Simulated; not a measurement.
Run report: CoSi16, single-point calculation

System: CoSi16 (defect cell, 17 atoms in the cell).
Method: DFT, PBE, plane waves, PAW, spin-polarised.

The structure derives from a Materials Project entry. Figures and captions count atoms from 1; the log counts them from 0 in places.

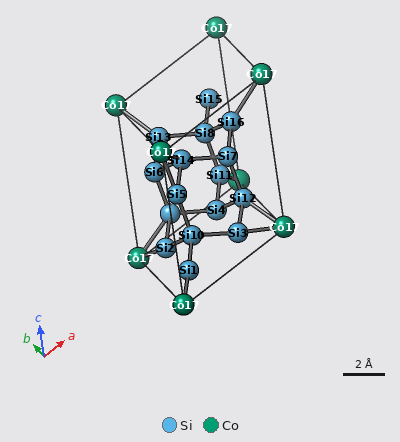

Fig. 1: The input geometry (ball-and-stick view of the cell of the calculation, seen slightly off an axis; atoms are numbered from 1 in the order of the input).

### Input file
```yaml
crystal:
  lattice:
    - [0.0, 5.4700937627, -5.4700937627]
    - [5.4700937627, 5.4700937627, 0.0]
    - [5.4700937627, 0.0, -5.4700937627]
  atoms:
    - { symbol: Si, position: [0.1299872669, 0.1293098127, 0.1278209796] }
    - { symbol: Si, position: [0.123319052, 0.6250909203, 0.1265205001] }
    - { symbol: Si, position: [0.6182975276, 0.1261432326, 0.1267992323] }
    - { symbol: Si, position: [0.6266974394, 0.6241872011, 0.1189941732] }
    - { symbol: Si, position: [0.1225790198, 0.1247829275, 0.6309081749] }
    - { symbol: Si, position: [0.1230720927, 0.6264551207, 0.6229781457] }
    - { symbol: Si, position: [0.6270729685, 0.1216428655, 0.6224293918] }
    - { symbol: Si, position: [0.623971701, 0.6248315484, 0.6243001539] }
    - { symbol: Si, position: [0.2509148007, 0.7537886794, 0.2474319056] }
    - { symbol: Si, position: [0.2467440198, 0.2531594652, 0.2585603715] }
    - { symbol: Si, position: [0.7469141593, 0.7505246486, 0.2482845501] }
    - { symbol: Si, position: [0.7532548266, 0.2486865475, 0.2469547219] }
    - { symbol: Si, position: [0.2479937407, 0.7488219461, 0.7513634104] }
    - { symbol: Si, position: [0.2512813002, 0.2506466075, 0.7532259906] }
    - { symbol: Si, position: [0.7503747199, 0.7490458961, 0.7465481311] }
    - { symbol: Si, position: [0.7461339752, 0.2488049314, 0.7518690327] }
    - { symbol: Co, position: [-0.0046177197, 0.0032724351, 0.0105402498], spin: 3.0 }
basis:
  ecutwfc: 420
  xc_grid: 2
kpoints:
  mp_grid: { grid: [2, 2, 2], shift: [0.0, 0.0, 0.0] }
hamiltonian:
  xc: pbe
scf:
  occupations: { method: gaussian, width: 0.02 }
  mixing: { preconditioner: kerker }
output:
  forces: true
  eigenvalues: true
magnetization:
  spin_polarized: true
```

Command:
```bash
dft run input.yaml --threads 8 --pin off --max-ram 20480MiB --backend cpu --events-out ev --progress --plain --runs-dir out
```

### Log
```
Engine: dft, x86_64-unknown-linux-gnu
Pseudopotentials: kind: paw
Pseudopotential: Si, paw, valence charge 4, recommended cutoff 420 eV (normal), Si.paw
Pseudopotential: Co, paw, valence charge 17, recommended cutoff 420 eV (normal), Co.paw
Functional definition: PBE
  parameter kappa = 0.804
  parameter beta = 0.06672455060314922
  exchange = pbe_x(kappa = kappa, mu = beta*pi^2/3)
  correlation = pbe_c(beta = beta)
Crystal: 17 atoms, lattice volume = 327.351 Å³
Basis set: ecut = 420 eV, 6375 PW (Γ), exchange–correlation on 108×108×108 points (8 copies of the dense FFT grid, shifted against one another)
Bands: 59, of which v1, the nominal top of the filled ones, is band 41 counted from 1 (40 counted from 0)
Symmetry: 1 space group operations
Space group: P1 (ITA 1), of the structure as read, at distance tolerance 6.9e-5 Å
Magnetic group: BNS 1.1 (UNI 1), of the structure as read, at distance tolerance 6.9e-5 Å
k-points: 8
Non-local potential: Si, projectors of the file, l = 0: 2, l = 1: 2, l = 2: 2
Non-local potential: Co, projectors of the file, l = 0: 3, l = 1: 2, l = 2: 3, l = 3: 1
PAW form: soft (Blöchl's): semilocal exchange-correlation on the pseudo side does not see the compensation charge
PAW one-centre angular grid: Si, 110 points (default); XC on 64 Gauss nodes
PAW one-centre angular grid: Co, 590 points (default); XC on 64 Gauss nodes
Initial density: superposition of atomic densities (chi_scale 0.1, normalization cell)
Starting moments: Σ|m| = 3 μB on 1 of 17 sites
Initial wavefunctions: pseudopotential atomic-orbital guess
Functional: x = pbe(κ = 0.804, μ = 0.2195149727645171), c = pbe(β = 0.06672455060314922)
spin=Collinear: Kerker preconditioning applied to the charge; magnetization (m = ρ↑ − ρ↓) channel mixes plain (no charge-response kernel on spin).
SCF iter   1: F=—  HF=-15296.151831 eV  |F-HF|=—  |Δ(HF+E_count)|=         —  Δρ=4.20e-2 (↑3.97e-2 ↓4.20e-2)  dr2=6.51e0  dr2_m=3.52e0  M=1.452 μB ∫|m|=1.915 μB  β_m=0.30  ethr=3.10e-3  ⟨swp⟩=9.0  Hψ=4804  notcnv=0  defer=27
Mixer restart at iter 1: flushing history
SCF iter   2: F=—  HF=-15296.237379 eV  |F-HF|=—  |Δ(HF+E_count)|=   8.55e-2  Δρ=3.73e-2 (↑2.98e-2 ↓3.73e-2)  dr2=4.73e0  dr2_m=2.48e0  M=1.250 μB ∫|m|=1.735 μB  β_m=0.54  ethr=3.10e-3  ⟨swp⟩=1.6  Hψ=1100  notcnv=0  defer=39
SCF iter   3: F=—  HF=-15296.992470 eV  |F-HF|=—  |Δ(HF+E_count)|=   7.55e-1  Δρ=2.19e-2 (↑2.19e-2 ↓1.38e-2)  dr2=2.08e0  dr2_m=5.43e-2  M=1.250 μB ∫|m|=1.579 μB  β_m=0.50  ethr=3.10e-3  ⟨swp⟩=3.7  Hψ=1941  notcnv=0  defer=156
SCF iter   4: F=—  HF=-15296.605867 eV  |F-HF|=—  |Δ(HF+E_count)|=   3.87e-1  Δρ=5.44e-3 (↑5.44e-3 ↓2.96e-3)  dr2=3.90e-1  dr2_m=1.23e-2  M=1.250 μB ∫|m|=1.512 μB  β_m=0.53  ethr=2.57e-3  ⟨swp⟩=2.4  Hψ=1912  notcnv=0  defer=159
SCF iter   5: F=—  HF=-15296.599162 eV  |F-HF|=—  |Δ(HF+E_count)|=   6.71e-3  Δρ=2.20e-3 (↑2.20e-3 ↓2.02e-3)  dr2=6.33e-2  dr2_m=1.58e-4  M=1.250 μB ∫|m|=1.539 μB  β_m=0.76  ethr=4.82e-4  ⟨swp⟩=2.0  Hψ=1115  notcnv=0  defer=160
SCF iter   6: F=—  HF=-15296.626970 eV  |F-HF|=—  |Δ(HF+E_count)|=   2.78e-2  Δρ=3.62e-3 (↑1.74e-3 ↓3.62e-3)  dr2=6.64e-2  dr2_m=3.18e-3  M=1.250 μB ∫|m|=1.551 μB  β_m=0.88  ethr=7.81e-5  ⟨swp⟩=2.8  Hψ=1703  notcnv=0  defer=160
SCF iter   7: F=—  HF=-15296.636905 eV  |F-HF|=—  |Δ(HF+E_count)|=   9.93e-3  Δρ=1.04e-3 (↑1.04e-3 ↓4.00e-4)  dr2=6.14e-3  dr2_m=3.72e-4  M=1.250 μB ∫|m|=1.553 μB  β_m=0.94  ethr=7.81e-5  ⟨swp⟩=2.9  Hψ=1507  notcnv=0  defer=160
SCF iter   8: F=—  HF=-15296.637656 eV  |F-HF|=—  |Δ(HF+E_count)|=   7.51e-4  Δρ=2.61e-4 (↑2.61e-4 ↓9.37e-5)  dr2=3.15e-4  dr2_m=3.59e-5  M=1.250 μB ∫|m|=1.557 μB  β_m=0.90  ethr=7.58e-6  ⟨swp⟩=2.2  Hψ=1387  notcnv=0  defer=160
SCF iter   9: F=—  HF=-15296.637690 eV  |F-HF|=—  |Δ(HF+E_count)|=   3.38e-5  Δρ=4.35e-5 (↑2.55e-5 ↓4.35e-5)  dr2=1.56e-5  dr2_m=7.89e-7  M=1.250 μB ∫|m|=1.558 μB  β_m=0.95  ethr=3.89e-7  ⟨swp⟩=2.5  Hψ=1478  notcnv=0  defer=160
SCF iter  10: F=—  HF=-15296.637644 eV  |F-HF|=—  |Δ(HF+E_count)|=   4.58e-5  Δρ=1.18e-5 (↑1.08e-5 ↓1.18e-5)  dr2=2.05e-6  dr2_m=1.89e-8  M=1.250 μB ∫|m|=1.558 μB  β_m=0.97  ethr=1.93e-8  ⟨swp⟩=2.0  Hψ=1287  notcnv=0  defer=160
SCF iter  11: F=—  HF=-15296.637644 eV  |F-HF|=—  |Δ(HF+E_count)|=   2.44e-7  Δρ=5.01e-6 (↑5.01e-6 ↓3.08e-6)  dr2=2.90e-7  dr2_m=6.83e-9  M=1.250 μB ∫|m|=1.558 μB  β_m=0.99  ethr=2.53e-9  ⟨swp⟩=2.4  Hψ=1345  notcnv=0  defer=160
SCF iter  12: F=—  HF=-15296.637644 eV  |F-HF|=—  |Δ(HF+E_count)|=   5.75e-9  Δρ=2.10e-6 (↑6.80e-7 ↓2.10e-6)  dr2=3.02e-8  dr2_m=2.03e-9  M=1.250 μB ∫|m|=1.558 μB  β_m=0.99  ethr=3.58e-10  ⟨swp⟩=2.3  Hψ=1349  notcnv=0  defer=160
SCF iter  13: F=-15296.637644 eV  HF=-15296.637644 eV  |F-HF|=2.29e-8  |Δ(HF+E_count)|=   5.77e-9  Δρ=1.74e-6 (↑1.14e-6 ↓1.74e-6)  dr2=2.51e-8  dr2_m=2.84e-10  M=1.250 μB ∫|m|=1.558 μB  ethr=3.73e-11  ⟨swp⟩=13.8  Hψ=4926  notcnv=0
SCF 1 converged in 13 iterations: F = -15296.637644 eV  dr2 = 2.51e-8
  greatest PAW one-centre occupation: 1.002 electrons in one spin orbital (limit 2), on the Co atom at site 16 (counted from 0), in its partial waves of l = 1
```

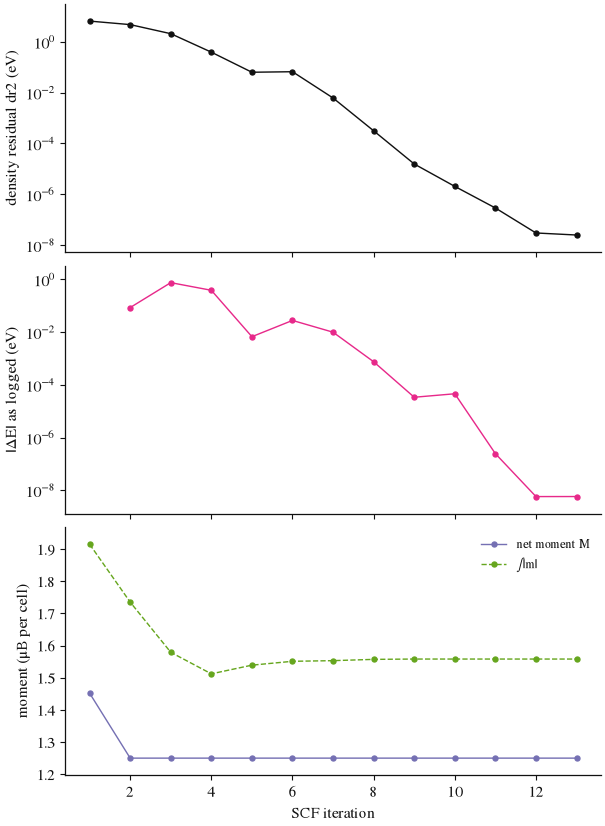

Fig. 2: Convergence of the self-consistent field: density residual dr2, size of the energy change and magnetic moment against the SCF iteration. The residual falls almost steadily, with no more than small rises. The net moment goes from 1.5 to 1.2 μB per cell.

```
SCF converged after 13 iterations
Magnetization: 1.2500 μB (41.1250 up, 39.8750 down)
Absolute magnetization: 1.5606 μB (∫|ρ↑−ρ↓|, with the PAW one-centre terms)
Spin contamination: 0.0495 ħ² per cell (⟨S²⟩ above its minimum at these occupations)
Per-site moments (μB) at R_I (Å): [(0.018217301130857497, 0.9677920179139488), (0.025680863644866915, 0.9693804485010027), (0.023727265801964405, 0.9685892903065443), (0.01018747472726408, 0.9704035461537486), (0.02674352242809809, 0.97024190418761), (0.008759063341223793, 0.9710784630400897), (0.009150076201416382, 0.9707993631959474), (0.009636713276286001, 0.9715166155059276), (0.008145818788655985, 0.978569703355436), (-0.00104383583612301, 0.9677920179139488), (0.01040989698445291, 0.9787340088322216), (0.006290278265449648, 0.9783265254160125), (0.009977558028269032, 0.9774775137544472), (0.010241833015304088, 0.9761976966052143), (-0.00018730336913987065, 0.9704035461537486), (0.010133930997674876, 0.9769099695764166), (0.955411359305515, 0.9831281889662463)]
Free energy (F): -15296.637644 eV
Harris-Foulkes:  -15296.637644 eV  (|F-HF|=2.29e-8)
Internal energy: -15296.637065 eV  (E = F + TS)
E sigma→0 (E₀):  -15296.637355 eV
Entropy (-TS):   -0.000579 eV (-0.034 meV/atom)
Fermi energy:    7.091755 eV
--- Per-component energies (eV) ---
  E_band       = -329.951481
  E_kinetic    = 1104.488340
  E_local      = -6126.220946  (includes V_loc(G=0)·N_el)
  E_nonlocal   = 873.935221
  E_hartree    = 2654.312882
  E_xc         = -1040.851879
  E_vxc        = -951.919095  (∫ρ·V_xc dr)
  E_paw        = -9725.814581  (= ΣΔE_a)
  E_vpaw       = -538.876534  (= ΣTr[D̂ρ^β])
  E_aug_tail   = 0.000165  (compensation charges beyond the density's cutoff)
  E_ewald      = -3036.486267
  E_smearing   = -0.000579  (= −TS)
  E_closure    = 0.000000  (closes the sum)
  Σ components = -15296.637644   (vs F -15296.637644, Δ=0.00e0)
--- Forces (eV/Å), atoms counted from 1 ---
  atom   1  Si    -0.00101582     0.00283390    -0.00145107
  atom   2  Si    -0.00083635    -0.00157264    -0.00373899
  atom   3  Si     0.00241560    -0.00324530     0.00326873
  atom   4  Si    -0.00107318    -0.00270542    -0.00265614
  atom   5  Si     0.00241711     0.00188424    -0.00081739
  atom   6  Si    -0.00252503    -0.00090289     0.00091556
  atom   7  Si     0.00061896     0.00250607     0.00240190
  atom   8  Si    -0.00293701     0.00028990     0.00070316
  atom   9  Si     0.00064019    -0.00145157     0.00206027
  atom  10  Si    -0.00281478    -0.00124112     0.00131652
  atom  11  Si     0.00134385     0.00236814     0.00232539
  atom  12  Si     0.00188737    -0.00299967     0.00137122
  atom  13  Si     0.00351964     0.00157950    -0.00073043
  atom  14  Si    -0.00021056    -0.00098759    -0.00241537
  atom  15  Si     0.00319795     0.00136952    -0.00054089
  atom  16  Si    -0.00144108     0.00021423    -0.00172216
  atom  17  Co    -0.00318241     0.00205983    -0.00029245
  max |Σ_I F_I| component: 4.44e-6 eV/Å
--- Band table (eV; the first three rows and the last of 16) ---
  k-point 0 ↑: bands = ["-88.1601", "-51.5921", "-51.4705", "-51.4062", "-5.2842", "-2.9742", "-2.9669", "-2.9629", "-2.9526", "-1.3716", "-1.1866", "-1.1852", "-1.1829", "-1.1799", "-1.1733", "-0.5074", "-0.2528", "-0.2460", "-0.2397", "3.5359", "3.5604", "3.5983", "3.8840", "3.8932", "3.9015", "3.9628", "4.0173", "4.3909", "4.4123", "4.4630", "5.5101", "5.5172", "5.5332", "5.8700", "5.8703", "5.8784", "6.5762", "6.5990", "6.6369", "6.7556", "6.8130", "6.8741", "7.5004", "7.5278", "7.6931", "7.7048", "7.7111", "8.0631", "8.1322", "8.1558", "8.1642", "9.2907", "9.3324", "9.3817", "9.7077", "9.7271", "9.7370", "9.7542", "10.0265"]
  k-point 1 ↑: bands = ["-88.1601", "-51.5921", "-51.4705", "-51.4062", "-4.6125", "-4.3647", "-2.7159", "-2.7048", "-2.6951", "-2.4707", "-2.4457", "-2.4441", "-0.0535", "0.2118", "0.2213", "0.2487", "0.2727", "0.2864", "2.4132", "2.6086", "2.8407", "2.8544", "2.8683", "3.1321", "3.1349", "3.1829", "3.8739", "3.9064", "4.2869", "4.2924", "4.4614", "4.6163", "4.7188", "4.7667", "5.3846", "5.5942", "5.6304", "6.0712", "6.0962", "6.5979", "6.6150", "7.6759", "8.1041", "8.2893", "8.3116", "8.3984", "8.4129", "8.5264", "8.7145", "10.0667", "10.0726", "10.1776", "10.2237", "10.8380", "11.0849", "11.1055", "11.1572", "11.2028", "11.2087"]
  k-point 2 ↑: bands = ["-88.1601", "-51.5921", "-51.4705", "-51.4062", "-4.6102", "-4.3676", "-2.7190", "-2.7048", "-2.6885", "-2.4740", "-2.4502", "-2.4397", "-0.0619", "0.1984", "0.2165", "0.2589", "0.2814", "0.2991", "2.3974", "2.6136", "2.8401", "2.8577", "2.8731", "3.1218", "3.1304", "3.1817", "3.8728", "3.9125", "4.2732", "4.2926", "4.4633", "4.6018", "4.7469", "4.7956", "5.3970", "5.5825", "5.6355", "6.0583", "6.1235", "6.5693", "6.6114", "7.6518", "8.1452", "8.2737", "8.3002", "8.3840", "8.3935", "8.5333", "8.7070", "10.0595", "10.0911", "10.1689", "10.2580", "10.8569", "11.0709", "11.1090", "11.1365", "11.1992", "11.2159"]
  k-point 7 ↓: bands = ["-87.0313", "-50.4062", "-50.3860", "-50.3697", "-4.5835", "-4.3508", "-2.7025", "-2.6670", "-2.6517", "-2.4627", "-2.4270", "-2.4167", "-0.0695", "0.2245", "0.2251", "0.3270", "0.3418", "0.3485", "2.4288", "2.6607", "2.9023", "2.9471", "2.9682", "3.1379", "3.1497", "3.1951", "4.0461", "4.0503", "4.3461", "4.3595", "4.5421", "4.5880", "5.1095", "5.1182", "5.8171", "5.8559", "5.9143", "6.4283", "6.4737", "7.1116", "7.1324", "7.6358", "8.2689", "8.2930", "8.2967", "8.4822", "8.5110", "8.5603", "8.7478", "10.0973", "10.1766", "10.1993", "10.3100", "10.8833", "11.0914", "11.1177", "11.1733", "11.2489", "11.2697"]
```

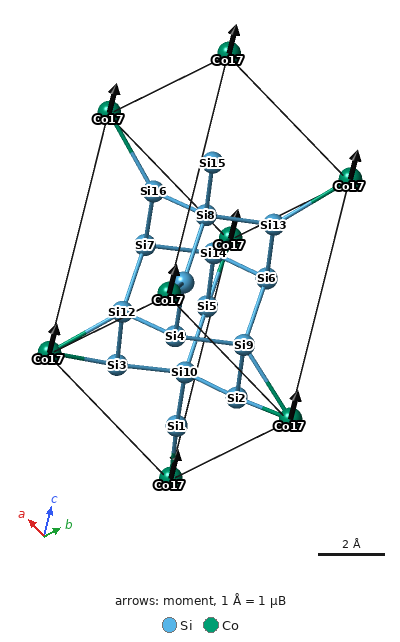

Fig. 3: Magnetic moments of the sites as black arrows (ball-and-stick view of the cell of the calculation, seen at an oblique angle; atoms are numbered from 1 in the order of the input); small moments hardly show. The run is collinear, so the axis drawn is arbitrary. Site moments: Co17 (0.96 μB). They are counted near the atoms and needn't add up to the moment of the cell.

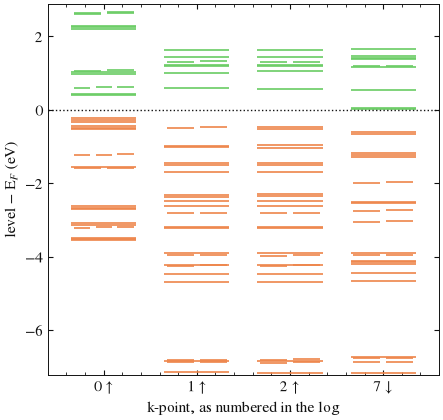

Fig. 4: Kohn–Sham levels near the Fermi level (dotted) at the few k-points that the log prints; levels within 0.02 eV of each other stand side by side. The system is metallic on the full mesh.

### Results in brief

```csv
quantity,value
outcome,converged
electrons treated,81
free energy,−15296.6376 eV
Fermi energy,7.092 eV
gap on the k-point mesh,none (metallic)
net moment of the cell,1.25 μB
integrated absolute moment,1.56 μB
largest force (length of the vector),0.005 eV/Å
hardware,"8 threads of Intel Xeon @ 2.50GHz (Skylake/Cascade Lake), 32 GiB of memory available, shared host"
wall time,4 s (CPU time 28 s)
peak memory,1.3 GiB
```

### Remarks

Settings chosen away from the usual ones: scf.mixing.preconditioner set to kerker. The k-point mesh is coarse for a cell of this size, so the results may not be converged.
